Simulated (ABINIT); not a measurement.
# AlN (scaled on purpose to 0.96 of the tabulated volume): electron–phonon self-energy of the band edges in ABINIT

Aim: the zero-point and thermal shift of the gap of AlN (scaled on purpose to 0.96 of the tabulated volume) in non-adiabatic Allen–Heine–Cardona theory.

Method: DFT LDA, scalar-relativistic, plane waves, PseudoDojo norm-conserving pseudopotentials, in ABINIT 10.8.3.

### Step 1. Starting point

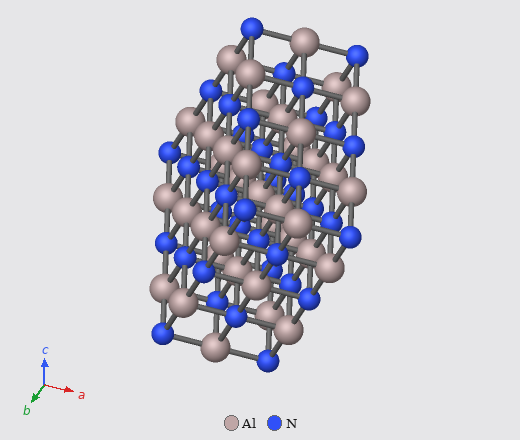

The starting structure, seen from a free direction (aluminium light grey, nitrogen blue). 1×2×2 cells are drawn. This picture shows the conventional cell, with its axes. Some periodic images of atoms are drawn too.

### Step 2. Ground state

The ground state, with its potential written out for the Sternheimer part of the self-energy.

File gs.abi:

```
# ground state
tolvrs 1.0d-16
prtden 1
prtwf 1

# basis, mesh and filling
ecut 42.0
ngkpt 8 8 8
nshiftk 1
shiftk 0.0 0.0 0.0
istwfk *1
occopt 1
nband 4
nstep 100
diemac 9.0
prtebands 0
prtgsr 0

# cell and atoms
acell 5.363716467 5.363716467 5.363716467
rprim 
    -0.7071067812 0.0 0.7071067812
    0.0 0.7071067812 0.7071067812
    -0.7071067812 0.7071067812 0.0
ntypat 2
znucl 13 7
natom 2
typat 1 2
xred 
    0.5 0.5 0.5
    0.0 0.0 0.0
pp_dirpath "./pseudo"
pseudos "Al.upf, N.upf"

prtpot 1
```

The run is started by

```console
> OMP_NUM_THREADS=1 mpirun -n 4 abinit gs.abi > gs.log
```

Numbers of over 12 decimals in the logs are rounded to 6 here.

What it wrote:

```text
- input  file    -> gs.abi
- output file    -> gs.abo
- root for input  files -> gsi
- root for output files -> gso

 Symmetries : space group Fm -3 m (#225); Bravais cF (face-center cubic)
================================================================================
 Values of the parameters that define the memory need of the present run
     intxc =       0    ionmov =       0      iscf =       7    lmnmax =       6
     lnmax =       6     mgfft =      32  mpssoang =       3    mqgrid =    3001
[...]
0.04688    0.09375    0.04688    0.02344    0.01172
           xangst     -2.0070211415E+00  2.0070211415E+00  2.0070211415E+00
[...]
xcart     -3.7927202862E+00  3.7927202862E+00  3.7927202862E+00
                       0.0000000000E+00  0.0000000000E+00  0.0000000000E+00
             xred      5.0000000000E-01  5.0000000000E-01  5.0000000000E-01
                       0.0000000000E+00  0.0000000000E+00  0.0000000000E+00
            znucl       13.00000    7.00000

================================================================================
[key lines of the parts left out:]
pressure_GPa:  -2.1249E+00
```

The job ended after 2.6 s (4 MPI ranks of Arm Neoverse V2, shared host; peak memory 0.07 GiB; 9.9 s of CPU time).

This step gave:

```
free energy     : -349.2997 eV
volume per atom : 8.085 Å³
pressure        : -2.125 GPa
```

The run ends at a pressure of -2.12 GPa.

### Step 3. Linear response on the coarse mesh

Phonons and first-order potentials on the 4×4×4 mesh, with the field response for the long-range dipole terms.

File dfpt.abi:

```
ndtset 9

# common to the responses
getwfk_filepath "gso_WFK"
nqpt 1
kptopt 3
rfphon 1
rfatpol 1 2
rfdir 1 1 1
tolvrs 1.0d-08
prtpot 1
prtwf 0
prepgkk 0

# d/dk
qpt1 0.0 0.0 0.0
kptopt1 2
rfphon1 0
rfelfd1 2
iscf1 -3
tolvrs1 0.0
tolwfr1 1.0d-18
prtwf1 1
prtpot1 0

# zone centre: displacements and field
qpt2 0.0 0.0 0.0
kptopt2 2
rfelfd2 3
getddk2 1

# the other wavevectors
qpt3 0.25 0.0 0.0
qpt4 0.5 0.0 0.0
qpt5 0.25 0.25 0.0
qpt6 0.5 0.25 0.0
qpt7 -0.25 0.25 0.0
qpt8 0.5 0.5 0.0
qpt9 -0.25 0.5 0.25
getwfq_filepath3 "gso_WFK"
getwfq_filepath4 "gso_WFK"
getwfq_filepath5 "gso_WFK"
getwfq_filepath6 "gso_WFK"
getwfq_filepath7 "gso_WFK"
getwfq_filepath8 "gso_WFK"
getwfq_filepath9 "gso_WFK"

# basis, mesh and filling
ecut 42.0
ngkpt 8 8 8
nshiftk 1
shiftk 0.0 0.0 0.0
istwfk *1
occopt 1
nband 4
nstep 100
diemac 9.0
prtebands 0
prtgsr 0

# cell and atoms
acell 5.363716467 5.363716467 5.363716467
rprim 
    -0.7071067812 0.0 0.7071067812
    0.0 0.7071067812 0.7071067812
    -0.7071067812 0.7071067812 0.0
ntypat 2
znucl 13 7
natom 2
typat 1 2
xred 
    0.5 0.5 0.5
    0.0 0.0 0.0
pp_dirpath "./pseudo"
pseudos "Al.upf, N.upf"
```

The run is started by

```console
> OMP_NUM_THREADS=1 mpirun -n 4 abinit dfpt.abi > dfpt.log
```

What it wrote:

```text
- input  file    -> dfpt.abi
- output file    -> dfpt.abo
- root for input  files -> dfpti
- root for output files -> dfpto

 DATASET    1 : space group Fm -3 m (#225); Bravais cF (face-center cubic)
================================================================================
 Values of the parameters that define the memory need for DATASET  1 (RF).
     intxc =       0      iscf =      -3    lmnmax =       6     lnmax =       6
     mgfft =      32  mpssoang =       3    mqgrid =    3001     natom =       2
[...]
[...]
                       outvars : Printing only first  50 k-points.
           xangst     -2.0070211415E+00  2.0070211415E+00  2.0070211415E+00
[...]
xcart     -3.7927202862E+00  3.7927202862E+00  3.7927202862E+00
                       0.0000000000E+00  0.0000000000E+00  0.0000000000E+00
             xred      5.0000000000E-01  5.0000000000E-01  5.0000000000E-01
                       0.0000000000E+00  0.0000000000E+00  0.0000000000E+00
            znucl       13.00000    7.00000

================================================================================
```

Wall time 5.3 min (4 MPI ranks); peak memory 0.12 GiB; 21 min of CPU time.

ε∞:

```
5.01 0.00 0.00
0.00 5.01 0.00
0.00 0.00 5.01
```

The ε∞ is isotropic, 5.01.

### Step 4. Bands for the sum, k-mesh 4×4×4

The sum over wavevectors needs wavefunctions at k + q, with a few empty bands.

File nscf4_14.abi:

```
# bands on the mesh of the sum
iscf -2
getden_filepath "gso_DEN"
tolwfr 1.0d-16
nbdbuf 4
prtwf 1

# basis, mesh and filling
ecut 42.0
ngkpt 4 4 4
nshiftk 1
shiftk 0.0 0.0 0.0
istwfk *1
occopt 1
nband 18
nstep 100
diemac 9.0
prtebands 0
prtgsr 0

# cell and atoms
acell 5.363716467 5.363716467 5.363716467
rprim 
    -0.7071067812 0.0 0.7071067812
    0.0 0.7071067812 0.7071067812
    -0.7071067812 0.7071067812 0.0
ntypat 2
znucl 13 7
natom 2
typat 1 2
xred 
    0.5 0.5 0.5
    0.0 0.0 0.0
pp_dirpath "./pseudo"
pseudos "Al.upf, N.upf"
```

The run is started by

```console
> OMP_NUM_THREADS=1 mpirun -n 4 abinit nscf4_14.abi > nscf4_14.log
```

What it wrote:

```text
- input  file    -> nscf4_14.abi
- output file    -> nscf4_14.abo
- root for input  files -> nscf4_14i
- root for output files -> nscf4_14o

 Symmetries : space group Fm -3 m (#225); Bravais cF (face-center cubic)
================================================================================
 Values of the parameters that define the memory need of the present run
     intxc =       0    ionmov =       0      iscf =      -2    lmnmax =       6
     lnmax =       6     mgfft =      32  mpssoang =       3    mqgrid =    3001
[...]
typat      1  2
              wtk        0.01563    0.12500    0.06250    0.09375    0.37500    0.18750
                         0.04688    0.09375
           xangst     -2.0070211415E+00  2.0070211415E+00  2.0070211415E+00
[...]
xcart     -3.7927202862E+00  3.7927202862E+00  3.7927202862E+00
                       0.0000000000E+00  0.0000000000E+00  0.0000000000E+00
             xred      5.0000000000E-01  5.0000000000E-01  5.0000000000E-01
                       0.0000000000E+00  0.0000000000E+00  0.0000000000E+00
            znucl       13.00000    7.00000

================================================================================
```

Wall time 2.3 s (4 MPI ranks); peak memory 0.06 GiB; 8.8 s of CPU time.

This step gave:

```yaml
gap_on_the_mesh_of_this_run: 4.692 eV
```

### Step 5. The electron–phonon self-energy, k-mesh 4×4×4, fine mesh 4×4×4

The Fan–Migdal and Debye–Waller terms at the band edges. High empty bands enter by the Sternheimer equation, and the divergence of polar coupling at the zone centre is integrated analytically.

File eph_q4.abi:

```
# electron-phonon self-energy
optdriver 7
eph_task 4
getddb_filepath "merged_DDB"
getdvdb_filepath "merged_DVDB"
getwfk_filepath "nscf4_14o_WFK"
getpot_filepath "gso_POT"
ddb_ngqpt 4 4 4
eph_ngqpt_fine 4 4 4
eph_stern 1
eph_intmeth 1
zcut 0.01 eV
tmesh 0.0 100.0 9
gw_qprange 0
symsigma 1
eph_frohl_ntheta 12
nfreqsp 241
freqspmax 2.4 eV
prtphdos 0
mixprec 1
boxcutmin 1.1
tolwfr 1.0d-14

# basis, mesh and filling
ecut 42.0
ngkpt 4 4 4
nshiftk 1
shiftk 0.0 0.0 0.0
istwfk *1
occopt 1
nband 14
nstep 100
diemac 9.0
prtebands 0
prtgsr 0

# cell and atoms
acell 5.363716467 5.363716467 5.363716467
rprim 
    -0.7071067812 0.0 0.7071067812
    0.0 0.7071067812 0.7071067812
    -0.7071067812 0.7071067812 0.0
ntypat 2
znucl 13 7
natom 2
typat 1 2
xred 
    0.5 0.5 0.5
    0.0 0.0 0.0
pp_dirpath "./pseudo"
pseudos "Al.upf, N.upf"
```

File mrgddb.in:

```
merged_DDB
merged
8
dfpto_DS2_DDB
dfpto_DS3_DDB
dfpto_DS4_DDB
dfpto_DS5_DDB
dfpto_DS6_DDB
dfpto_DS7_DDB
dfpto_DS8_DDB
dfpto_DS9_DDB
```

File mrgdv.in:

```
merged_DVDB
merged
28
dfpto_DS2_POT1
dfpto_DS2_POT4
dfpto_DS3_POT1
dfpto_DS3_POT2
dfpto_DS3_POT4
dfpto_DS3_POT5
dfpto_DS4_POT1
dfpto_DS4_POT2
dfpto_DS4_POT4
dfpto_DS4_POT5
dfpto_DS5_POT1
dfpto_DS5_POT4
dfpto_DS6_POT1
dfpto_DS6_POT2
dfpto_DS6_POT3
dfpto_DS6_POT4
dfpto_DS6_POT5
dfpto_DS6_POT6
dfpto_DS7_POT1
dfpto_DS7_POT3
dfpto_DS7_POT4
dfpto_DS7_POT6
dfpto_DS8_POT1
dfpto_DS8_POT4
dfpto_DS9_POT1
dfpto_DS9_POT2
dfpto_DS9_POT4
dfpto_DS9_POT5
```

The run is started by

```console
> OMP_NUM_THREADS=1 mpirun -n 4 abinit eph_q4.abi > eph_q4.log
```

What it wrote:

```text
- input  file    -> eph_q4.abi
- output file    -> eph_q4.abo
- root for input  files -> eph_q4i
- root for output files -> eph_q4o

 Symmetries : space group Fm -3 m (#225); Bravais cF (face-center cubic)
================================================================================
 Values of the parameters that define the memory need of the present run
     intxc =       0    ionmov =       0      iscf =       7    lmnmax =       6
     lnmax =       6     mgfft =      18  mpssoang =       3    mqgrid =    3001
[...]
tolwfr      1.00000000E-14
            tmesh      0.00000000E+00  1.00000000E+02  9.00000000E+00
            typat      1  2
           xangst     -2.0070211415E+00  2.0070211415E+00  2.0070211415E+00
[...]
xcart     -3.7927202862E+00  3.7927202862E+00  3.7927202862E+00
                       0.0000000000E+00  0.0000000000E+00  0.0000000000E+00
             xred      5.0000000000E-01  5.0000000000E-01  5.0000000000E-01
                       0.0000000000E+00  0.0000000000E+00  0.0000000000E+00
             zcut      3.67493222E-04 Hartree
            znucl       13.00000    7.00000

================================================================================
```

Wall time 3.3 s (4 MPI ranks); peak memory 0.08 GiB.

Bands 1 to 4 are filled. Self energy, by row:

```
T (K)   k1   k2  k3  band  E_KS (eV)  E_QP (eV)  E_QP - E_KS (eV)  Re Sigma(E_KS) (eV)  Im Sigma(E_KS) (eV)      Z  Fan-Migdal (eV)  Debye-Waller (eV)
    0    0    0   0     2      9.744      10.03             0.284                 0.31               -0.001  0.917           -2.404              2.714
    0    0    0   0     3      9.744      10.03             0.284                 0.31               -0.001  0.917           -2.404              2.714
    0    0    0   0     4      9.744      10.03             0.284                 0.31               -0.001  0.917           -2.404              2.714
    0    0    0   0     5      15.84      15.43             -0.41                -0.45               -0.001  0.912           -0.779              0.329
  300    0    0   0     2      9.744      10.03             0.284                0.316               -0.001  0.901           -2.967              3.283
  300    0    0   0     3      9.744      10.03             0.284                0.316               -0.001  0.901           -2.967              3.283
  300    0    0   0     4      9.744      10.03             0.284                0.316               -0.001  0.901           -2.967              3.283
  300    0    0   0     5      15.84       15.4            -0.434               -0.483               -0.001  0.898           -0.892              0.409
  600    0    0   0     2      9.744      10.03              0.29                0.339               -0.002  0.856           -4.666              5.005
  600    0    0   0     3      9.744      10.03              0.29                0.339               -0.002  0.856           -4.666              5.005
  600    0    0   0     4      9.744      10.03              0.29                0.339               -0.002  0.856           -4.666              5.005
  600    0    0   0     5      15.84      15.34              -0.5               -0.596               -0.002  0.839            -1.23              0.634
    0  0.5  0.5   0     3       6.88      7.097             0.217                0.237               -0.001  0.915           -1.603               1.84
    0  0.5  0.5   0     4       6.88      7.097             0.217                0.237               -0.001  0.915           -1.603               1.84
    0  0.5  0.5   0     5      14.44      14.13            -0.304               -0.311                    0  0.976           -0.432              0.121
  300  0.5  0.5   0     3       6.88      7.091             0.211                0.234               -0.001  0.901           -1.994              2.228
  300  0.5  0.5   0     4       6.88      7.091             0.211                0.234               -0.001  0.901           -1.994              2.228
  300  0.5  0.5   0     5      14.44      14.12            -0.313               -0.323                    0  0.971           -0.497              0.175
  600  0.5  0.5   0     3       6.88      7.075             0.195                0.226               -0.002  0.862           -3.174                3.4
  600  0.5  0.5   0     4       6.88      7.075             0.195                0.226               -0.002  0.862           -3.174                3.4
  600  0.5  0.5   0     5      14.44      14.09            -0.341               -0.357                    0  0.956           -0.653              0.296
```

Non-adiabatic Allen-Heine-Cardona theory, fixed cell. Shift of the fundamental gap, on the mass shell against temperature:

```
temperature (K)  shift of the fundamental gap, on the mass shell (meV)
              0                                                   -621
            100                                                   -622
            200                                                   -627
            300                                                   -639
            400                                                   -655
            500                                                   -674
            600                                                   -696
            700                                                   -719
            800                                                   -743
```

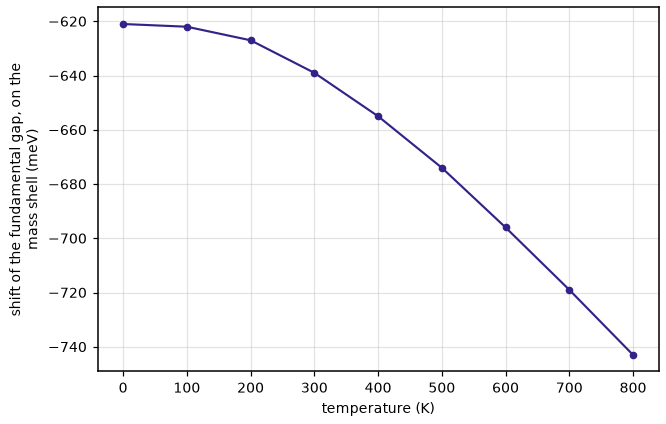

Shift of the fundamental gap, on the mass shell, plotted against temperature.

### Step 6. Self-energy, k-mesh 8×8×8, fine mesh 8×8×8

A denser mesh for the sum, with the potentials interpolated from the coarse one.

eph_q8.abi, as its differences from eph_q4.abi of step 5:

```diff
@@ -5,6 +5,6 @@
 getdvdb_filepath "merged_DVDB"
-getwfk_filepath "nscf4_14o_WFK"
+getwfk_filepath "nscf8_14o_WFK"
 getpot_filepath "gso_POT"
 ddb_ngqpt 4 4 4
-eph_ngqpt_fine 4 4 4
+eph_ngqpt_fine 8 8 8
 eph_stern 1
@@ -25,3 +25,3 @@
 ecut 42.0
-ngkpt 4 4 4
+ngkpt 8 8 8
 nshiftk 1
```

The run is started by

```console
> OMP_NUM_THREADS=1 mpirun -n 4 abinit eph_q8.abi > eph_q8.log
```

What it wrote:

```text
- input  file    -> eph_q8.abi
- output file    -> eph_q8.abo
- root for input  files -> eph_q8i
- root for output files -> eph_q8o

 Symmetries : space group Fm -3 m (#225); Bravais cF (face-center cubic)
================================================================================
 Values of the parameters that define the memory need of the present run
     intxc =       0    ionmov =       0      iscf =       7    lmnmax =       6
     lnmax =       6     mgfft =      18  mpssoang =       3    mqgrid =    3001
[...]
tolwfr      1.00000000E-14
            tmesh      0.00000000E+00  1.00000000E+02  9.00000000E+00
            typat      1  2
           xangst     -2.0070211415E+00  2.0070211415E+00  2.0070211415E+00
[...]
xcart     -3.7927202862E+00  3.7927202862E+00  3.7927202862E+00
                       0.0000000000E+00  0.0000000000E+00  0.0000000000E+00
             xred      5.0000000000E-01  5.0000000000E-01  5.0000000000E-01
                       0.0000000000E+00  0.0000000000E+00  0.0000000000E+00
             zcut      3.67493222E-04 Hartree
            znucl       13.00000    7.00000

================================================================================
```

Elapsed: 6.7 s, on 4 MPI ranks; peak memory 0.08 GiB; 27 s of CPU time.

Bands 1 to 4 are filled; E_QP and Z are left blank where the level sits near a pole and the linearised equation fails. Self energy, by row:

```
T (K)   k1   k2  k3  band  E_KS (eV)  E_QP (eV)  E_QP - E_KS (eV)  Re Sigma(E_KS) (eV)  Im Sigma(E_KS) (eV)      Z  Fan-Migdal (eV)  Debye-Waller (eV)
    0    0    0   0     2      9.744      9.925             0.181                0.218               -0.002   0.83            -2.54              2.758
    0    0    0   0     3      9.744      9.925             0.181                0.218               -0.002   0.83            -2.54              2.758
    0    0    0   0     4      9.744      9.925             0.181                0.218               -0.002   0.83            -2.54              2.758
    0    0    0   0     5      15.84      15.53            -0.303               -0.345               -0.001  0.876            -0.68              0.335
  300    0    0   0     2      9.744      9.925             0.181                0.228               -0.003  0.792           -3.212               3.44
  300    0    0   0     3      9.744      9.925             0.181                0.228               -0.003  0.792           -3.212               3.44
  300    0    0   0     4      9.744      9.925             0.181                0.228               -0.003  0.792           -3.212               3.44
  300    0    0   0     5      15.84      15.52            -0.314               -0.381               -0.004  0.822           -0.811              0.429
  600    0    0   0     2      9.744      9.923             0.179                0.273               -0.005  0.656           -5.039              5.312
  600    0    0   0     3      9.744      9.923             0.179                0.273               -0.005  0.656           -5.039              5.312
  600    0    0   0     4      9.744      9.923             0.179                0.273               -0.005  0.656           -5.039              5.312
  600    0    0   0     5      15.84       15.5            -0.335               -0.496               -0.014  0.675            -1.17              0.674
    0  0.5  0.5   0     3       6.88          -                 -               -0.063                 -0.1      -           -1.933               1.87
    0  0.5  0.5   0     4       6.88          -                 -               -0.063                 -0.1      -           -1.933               1.87
    0  0.5  0.5   0     5      14.44      14.24              -0.2               -0.209                    0  0.955           -0.333              0.124
  300  0.5  0.5   0     3       6.88          -                 -               -0.074               -0.107      -           -2.409              2.335
  300  0.5  0.5   0     4       6.88          -                 -               -0.074               -0.107      -           -2.409              2.335
  300  0.5  0.5   0     5      14.44      14.22            -0.212               -0.224               -0.001  0.949           -0.408              0.185
  600  0.5  0.5   0     3       6.88          -                 -               -0.111               -0.132      -            -3.72              3.609
  600  0.5  0.5   0     4       6.88          -                 -               -0.111               -0.132      -            -3.72              3.609
  600  0.5  0.5   0     5      14.44      14.19            -0.249               -0.269               -0.001  0.927           -0.584              0.316
```

Non-adiabatic Allen-Heine-Cardona theory, fixed cell. Shift of the fundamental gap, on the mass shell against temperature:

```
temperature (K)  shift of the fundamental gap, on the mass shell (meV)
              0                                                   -427
            100                                                   -428
            200                                                   -435
            300                                                   -452
            400                                                   -476
            500                                                   -507
            600                                                   -542
            700                                                   -578
            800                                                   -618
```

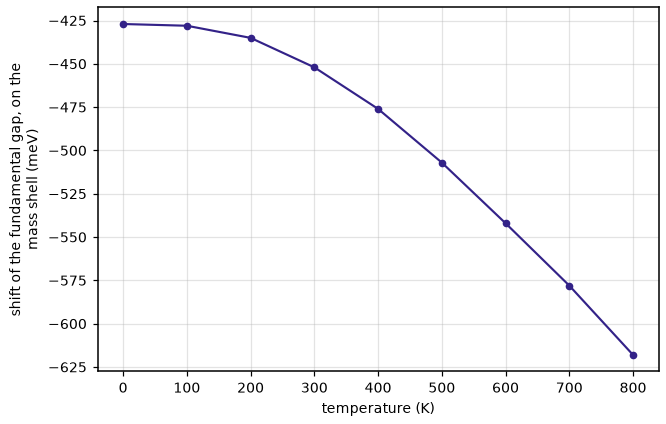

Shift of the fundamental gap, on the mass shell against temperature.

On the mass shell the zero-point shift moves by +194 meV from the mesh before.

[end of part 1 of 3]

[Launcher and loader lines and one remark on files are left out of these logs.]

[Logs are printed without paths, hosts, clocks, repeated set-up lines and the standing remarks that a program may print on its own settings, such as how far it seeks lower states.]

[Hosts, paths, dates, database ids (printed as entryN), source tags and the programs' standing remarks are cut or masked in the printed files.]
